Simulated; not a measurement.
# Neighbours in Ba₂SiO₄, shell by shell

Ba₂SiO₄, orthorhombic, space group Pnma (No. 62), with a = 7.551 Å, b = 5.861 Å and c = 10.383 Å. This is the relaxed structure, by PBE.

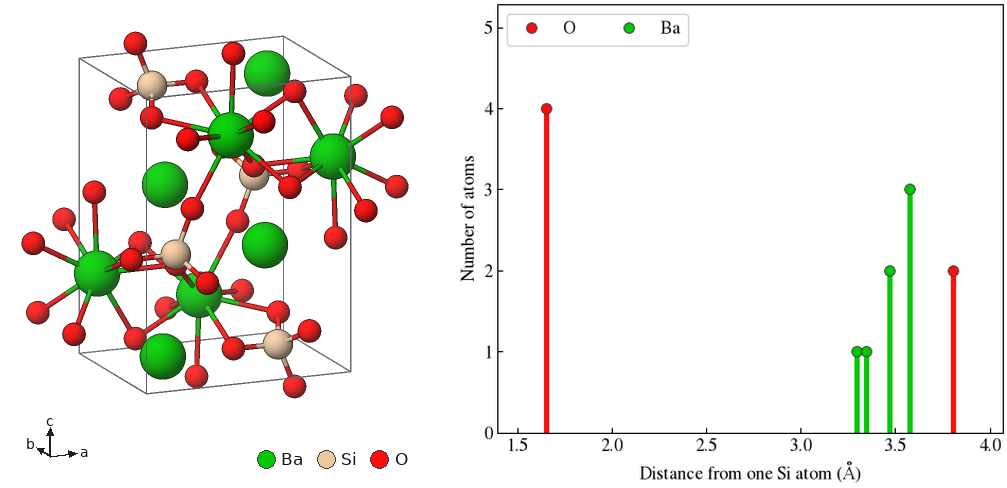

Counting outward from one Si, the atoms come in shells: 4 O at 1.65 Å, 1 Ba at 3.30 Å, 1 Ba at 3.34 Å and 2 Ba at 3.47 Å. A pair distribution function has its peaks at these distances, each broadened by the atoms' motion.

| distance (Å) | element | atoms |
| --- | --- | --- |
| 1.654 | O | 4 |
| 3.296 | Ba | 1 |
| 3.344 | Ba | 1 |
| 3.471 | Ba | 2 |
| 3.574 | Ba | 3 |
| 3.805 | O | 2 |

Cost of the run (cell relaxation, PBE, Ba2SiO4, 28 atoms, k-mesh 4×5×3, cutoff 420 eV): 2.9 min of wall time on 4 threads of Arm Neoverse V1, shared host.
